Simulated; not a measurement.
**Energy of Mg4O along a shift of atoms along one path**

System: Mg4O (slab, 5 atoms in the cell).
Method: DFT LDA, scalar-relativistic, plane waves, PAW, no spin polarisation.

The 7 runs differ only in the geometry, by a shift of atoms along one path in a fixed cell. The shift s is measured from run 4: O5 moves along the Cartesian direction (0.00, 0.00, 1.00). The structure derives from an entry of the Crystallography Open Database.

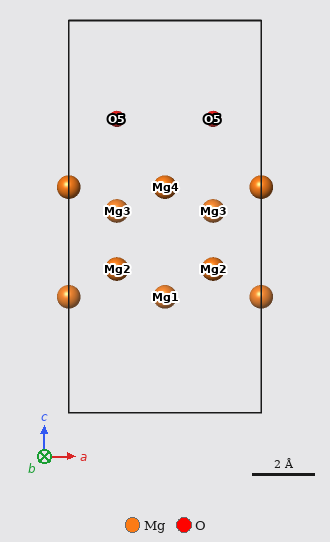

Figure 1. The structure of run 4 (ball-and-stick view of the 2 × 1 repeat of the cell, with the vacuum cut short, along the b axis; atoms are numbered from 1 in the order of the input).

**Input of run 4**
```yaml
crystal:
  lattice:
    - [3.1466128697, 0.0, 0.0]
    - [0.0, 5.0388886589, 0.0]
    - [0.0, 0.0, 20.5846139733]
  atoms:
    - { symbol: Mg, position: [0.0, 0.75, 0.1943198937] }
    - { symbol: Mg, position: [0.5, 0.25, 0.2384474589] }
    - { symbol: Mg, position: [0.5, 0.75, 0.3306067122] }
    - { symbol: Mg, position: [0.0, 0.25, 0.3684603453] }
    - { symbol: O, position: [0.5, 0.75, 0.4767936861] }
basis:
  ecutwfc: 420
kpoints:
  mp_grid: { grid: [8, 5, 1] }
hamiltonian:
  xc: lda
scf:
  occupations: { method: gaussian, width: 0.1 }
output:
  forces: true
  eigenvalues: true
efield:
  axis: 3
  dipole_correction: true
  ramp_width: 0.04
```

Command:
```bash
dft run input.yaml --threads 1 --pin off --max-ram 3072MiB --backend cpu --events-out ev --progress --plain --runs-dir out
```

Run 6 differs from it as follows:
```diff
-    - { symbol: O, position: [0.5, 0.75, 0.4767936861] }
+    - { symbol: O, position: [0.5, 0.75, 0.5205156622] }
```

**Results, with one run withheld**

```csv
run,shift s of O5 (Å),"free energy per atom, from the lowest run given (meV)",force along the path (eV/Å)
1,−1.1400,0.00,−1.734
2,−0.7600,228.28,−3.504
3,−0.3800,478.86,−2.980
4,0.0000,677.15,−2.241
5,0.4000,827.17,−1.535
6,0.9000,?,?
7,1.6000,1036.47,−0.432
```

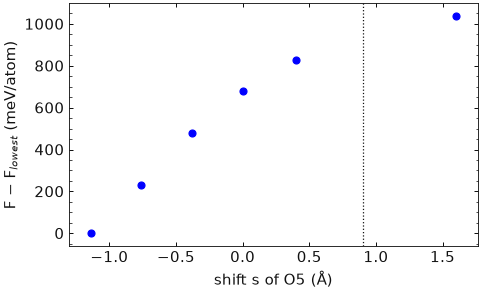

Figure 2. Free energy per atom of the runs given; the dotted line marks run 6.

What should run 6 give?

A cubic polynomial in the coordinate, fitted to the 6 runs given, misses them by at most 16.07 meV per atom. With x = s + 0.0467, it reads F = 644.97 + 484.48 x − 120.84 x² − 17.756 x³ (meV per atom). At run 6 it gives 980.26 meV per atom, and the run itself gives 946.96. The slope of the fit gives a force −dF/ds of −1.040 eV/Å along the path (summed over the atoms that move), and the printed forces give −0.909 eV/Å. The fit has no minimum inside this range. So low a polynomial doesn't follow these energies more closely.

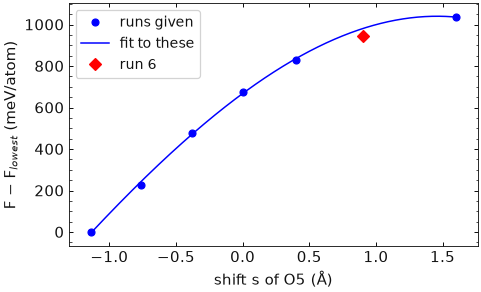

Figure 3. The fit and the withheld run.

**Output, shortened to warnings, some set-up lines, iterations and results (run 6)**
```
Basis set: ecut = 420 eV, 6387 PW (Γ)
Symmetry: 4 space group operations
k-points: 15 of 40
Initial density: superposition of atomic densities (neutral atoms: chi_scale 0, normalization atom), corrected by the library's trained network
[...]
SCF iter   1: F=—  HF=-8153.937749 eV  |F-HF|=—  |Δ(HF+E_count)|=         —  Δρ=3.87e-2  dr2=1.90e1  ethr=1.77e-3  p=-0.477 e·Å  D=-2.64e-1 V/Å  ΔV_dip=5.44 eV  …
SCF iter   2: F=—  HF=-8153.555438 eV  |F-HF|=—  |Δ(HF+E_count)|=   3.82e-1  Δρ=3.10e-2  dr2=1.07e0  ethr=1.77e-3  p=-0.454 e·Å  D=-2.52e-1 V/Å  ΔV_dip=5.18 eV  …
SCF iter   3: F=—  HF=-8153.512297 eV  |F-HF|=—  |Δ(HF+E_count)|=   4.31e-2  Δρ=1.36e-2  dr2=1.63e0  ethr=1.77e-3  p=-0.453 e·Å  D=-2.51e-1 V/Å  ΔV_dip=5.17 eV  …
SCF iter   4: F=—  HF=-8153.515372 eV  |F-HF|=—  |Δ(HF+E_count)|=   3.07e-3  Δρ=4.82e-3  dr2=3.19e-1  ethr=1.77e-3  p=-0.448 e·Å  D=-2.48e-1 V/Å  ΔV_dip=5.11 eV  …
SCF iter   5: F=—  HF=-8153.534510 eV  |F-HF|=—  |Δ(HF+E_count)|=   1.91e-2  Δρ=2.40e-3  dr2=3.17e-2  ethr=6.93e-4  p=-0.448 e·Å  D=-2.48e-1 V/Å  ΔV_dip=5.12 eV  …
SCF iter   6: F=—  HF=-8153.536926 eV  |F-HF|=—  |Δ(HF+E_count)|=   2.42e-3  Δρ=1.46e-3  dr2=9.91e-3  ethr=6.90e-5  p=-0.453 e·Å  D=-2.51e-1 V/Å  ΔV_dip=5.17 eV  …
SCF iter   7: F=—  HF=-8153.537871 eV  |F-HF|=—  |Δ(HF+E_count)|=   9.45e-4  Δρ=3.88e-4  dr2=8.05e-4  ethr=2.15e-5  p=-0.456 e·Å  D=-2.53e-1 V/Å  ΔV_dip=5.20 eV  …
SCF iter   8: F=—  HF=-8153.537897 eV  |F-HF|=—  |Δ(HF+E_count)|=   2.58e-5  Δρ=9.04e-5  dr2=1.01e-4  ethr=1.75e-6  p=-0.458 e·Å  D=-2.54e-1 V/Å  ΔV_dip=5.22 eV  …
SCF iter   9: F=—  HF=-8153.537895 eV  |F-HF|=—  |Δ(HF+E_count)|=   2.12e-6  Δρ=3.30e-5  dr2=4.82e-6  ethr=2.19e-7  p=-0.459 e·Å  D=-2.54e-1 V/Å  ΔV_dip=5.23 eV  …
SCF iter  10: F=—  HF=-8153.537930 eV  |F-HF|=—  |Δ(HF+E_count)|=   3.47e-5  Δρ=7.22e-6  dr2=2.92e-7  ethr=1.05e-8  p=-0.459 e·Å  D=-2.55e-1 V/Å  ΔV_dip=5.24 eV  …
SCF iter  11: F=—  HF=-8153.537930 eV  |F-HF|=—  |Δ(HF+E_count)|=   7.29e-8  Δρ=1.53e-5  dr2=2.36e-7  ethr=2.17e-10  p=-0.459 e·Å  D=-2.55e-1 V/Å  ΔV_dip=5.24 eV  …
SCF iter  12: F=-8153.537930 eV  HF=-8153.537930 eV  |F-HF|=2.50e-8  |Δ(HF+E_count)|=   2.27e-8  Δρ=1.03e-5  dr2=9.13e-8  ethr=2.17e-10  p=-0.459 e·Å  D=-2.55e-1 V/Å  …
SCF 1 converged in 12 iterations: F = -8153.537930 eV  dr2 = 9.13e-8
SCF converged after 12 iterations
Free energy (F): -8153.537930 eV
Harris-Foulkes:  -8153.537930 eV  (|F-HF|=2.50e-8)
Internal energy: -8153.483369 eV  (E = F + TS)
E sigma→0 (E₀):  -8153.510650 eV
Entropy (-TS):   -0.054560 eV (-10.912 meV/atom)
Fermi energy:    -2.854882 eV
Dipole field:    D = -0.254648 V/Å  (p = -0.459304 e·Å, saw-weighted, corrected)
Work function:   Φ+ = 8.9691 eV   Φ− = 3.7273 eV
Levels:          The Fermi level and band energies are counted from a zero that moves with the ramp; work functions are not
--- Per-component energies (eV) ---
  E_band       = -1812.569396
  E_kinetic    = 462.250149
  E_local      = -24702.650426  (includes V_loc(G=0)·N_el)
  E_nonlocal   = 438.247471
  E_hartree    = 11190.834559
  E_xc         = -178.006241
  E_vxc        = -230.282126  (∫ρ·V_xc dr)
  E_paw        = -1231.164606  (= ΣΔE_a)
  E_vpaw       = -151.440579  (= ΣTr[D̂ρ^β])
  E_aug_tail   = 0.002238  (compensation charges beyond the density's cutoff)
  E_efield     = 0.058480  (sawtooth field / dipole correction)
  E_vefield    = -10.365556  (∫n·V_field dr)
  E_ewald      = 5866.246168
  E_core_change = 0.698839  (= ΣΔE_core)
  E_smearing   = -0.054560  (= −TS)
  E_closure    = -0.000000  (closes the sum)
  Σ components = -8153.537930   (vs F -8153.537930, Δ=0.00e0)
--- Forces (eV/Å), atoms counted from 1 ---
  atom   1  Mg     0.00000000     0.00000000     0.23368337
  atom   2  Mg     0.00000000     0.00000000    -0.01838156
  atom   3  Mg     0.00000000     0.00000000     0.14568803
  atom   4  Mg     0.00000000     0.00000000     0.54793057
  atom   5  O      0.00000000     0.00000000    -0.90897987
  max |Σ_I F_I| component: 5.95e-5 eV/Å
```

Timing: 7 timed runs behind this (LDA single point; inputs of 5 atoms) needed 8.8 to 22 s of wall time each (median 9.8 s), on one thread of Arm Neoverse V2. The hosts were shared, and the program was a development build.
